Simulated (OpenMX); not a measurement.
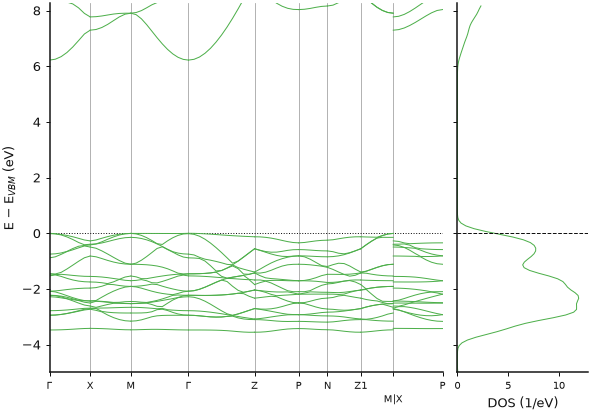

Band structure and density of states. Energies are counted from the top of the valence band. The DOS curve is built from the levels of the k mesh with Gaussians 0.55 eV wide, which also blur the band edges; ripples of that width can come from the mesh.

Q: What lattice type does the k path imply?

A: A body-centred tetragonal lattice: the path Γ–X–M–Γ–Z–P–N–Z1–M|X–P runs through the special points of its Brillouin zone.

The OpenMX input:

```
System.CurrrentDirectory             ./
System.Name                          SiO2
DATA.PATH                            ./DFT_DATA13
level.of.stdout                      1
level.of.fileout                     0
Species.Number                       2
<Definition.of.Atomic.Species
  Si  Si7.0-s2p2d1           Si_CA13
  O   O6.0-s2p2d1            O_CA13
Definition.of.Atomic.Species>

Atoms.Number                         12
Atoms.SpeciesAndCoordinates.Unit     FRAC
<Atoms.SpeciesAndCoordinates
    1  Si    0.8231114200    0.8231114200    0.6462228400   2.000  2.000
    2  Si    0.1768885800    0.8231114200    0.0000000000   2.000  2.000
    3  Si    0.8231114200    0.1768885800    0.0000000000   2.000  2.000
    4  Si    0.1768885800    0.1768885800    0.3537771600   2.000  2.000
    5  O     0.0000000000    0.7914513400    0.7914513400   3.000  3.000
    6  O     0.2085486600    0.0000000000    0.2085486600   3.000  3.000
    7  O     0.7914513400    0.0000000000    0.7914513400   3.000  3.000
    8  O     0.0000000000    0.2085486600    0.2085486600   3.000  3.000
    9  O     0.0000000000    0.0000000000    0.5000000000   3.000  3.000
   10  O     0.5000000000    0.0000000000    0.0000000000   3.000  3.000
   11  O     0.0000000000    0.5000000000    0.0000000000   3.000  3.000
   12  O     0.5000000000    0.5000000000    0.5000000000   3.000  3.000
Atoms.SpeciesAndCoordinates>

Atoms.UnitVectors.Unit               Ang
<Atoms.UnitVectors
    -4.4720405200    4.4720405200    2.6117703500
     4.4720405200   -4.4720405200    2.6117703500
     4.4720405200    4.4720405200   -2.6117703500
Atoms.UnitVectors>

scf.XcType                           LDA
scf.SpinPolarization                 off
scf.ElectronicTemperature            580.226
scf.energycutoff                     400.0
scf.maxIter                          100
scf.EigenvalueSolver                 band
scf.Kgrid                            7 7 7
scf.Mixing.Type                      rmm-diisk
scf.Init.Mixing.Weight               0.05
scf.Min.Mixing.Weight                0.001
scf.Max.Mixing.Weight                0.3
scf.Mixing.History                   25
scf.Mixing.StartPulay                8
scf.criterion                        1.0e-8
scf.stress.tensor                    on
MD.Type                              nomd
Band.dispersion                      on
Band.Nkpath                          9
<Band.kpath
    8   0.000000  0.000000  0.000000    0.000000  0.000000  0.500000  G X
    8   0.000000  0.000000  0.500000   -0.500000  0.500000  0.500000  X M
   12  -0.500000  0.500000  0.500000    0.000000  0.000000  0.000000  M G
   13   0.000000  0.000000  0.000000    0.335270  0.335270 -0.335270  G Z
    9   0.335270  0.335270 -0.335270    0.250000  0.250000  0.250000  Z P
    6   0.250000  0.250000  0.250000    0.000000  0.500000  0.000000  P N
    7   0.000000  0.500000  0.000000   -0.335270  0.664730  0.335270  N Z1
    7  -0.335270  0.664730  0.335270   -0.500000  0.500000  0.500000  Z1 M
   10   0.000000  0.000000  0.500000    0.250000  0.250000  0.250000  X P
Band.kpath>
```

System: SiO2, space group I4/mmm, 12 atoms in the primitive cell.

Level of theory: LDA, OpenMX 2013 LDA set, Si7.0-s2p2d1, O6.0-s2p2d1, grid cutoff 400 Ry, no spin polarisation, no spin-orbit coupling, 7×7×7 k mesh, Fermi-Dirac smearing of 0.05 eV; code OpenMX 3.8.5.

Q: What does the band structure say about the gap?

A: The material is gapped. The gap along this path is 6.22 eV and direct: both edges lie at Γ. At M the top valence band lies only 0.01 eV lower.

The basis of atomic orbitals isn't converged, which shifts gaps and empty levels. LDA, GGA and most meta-GGA functionals understate gaps. The usual form of SiO2 is α-quartz. In reduced coordinates of the cell that was run, X is (0, 0, 0.5), M is (−0.5, 0.5, 0.5), Z is (0.335, 0.335, −0.335), P is (0.25, 0.25, 0.25), N is (0, 0.5, 0) and Z1 is (−0.335, 0.665, 0.335).

The LDA band structure behind this (12 atoms in its input) took 5.9 min of wall time on one thread of AMD EPYC 7R43 (Zen 3). The command was `openmx SiO2.dat -nt 1 > SiO2.std`. The host was shared with other jobs.
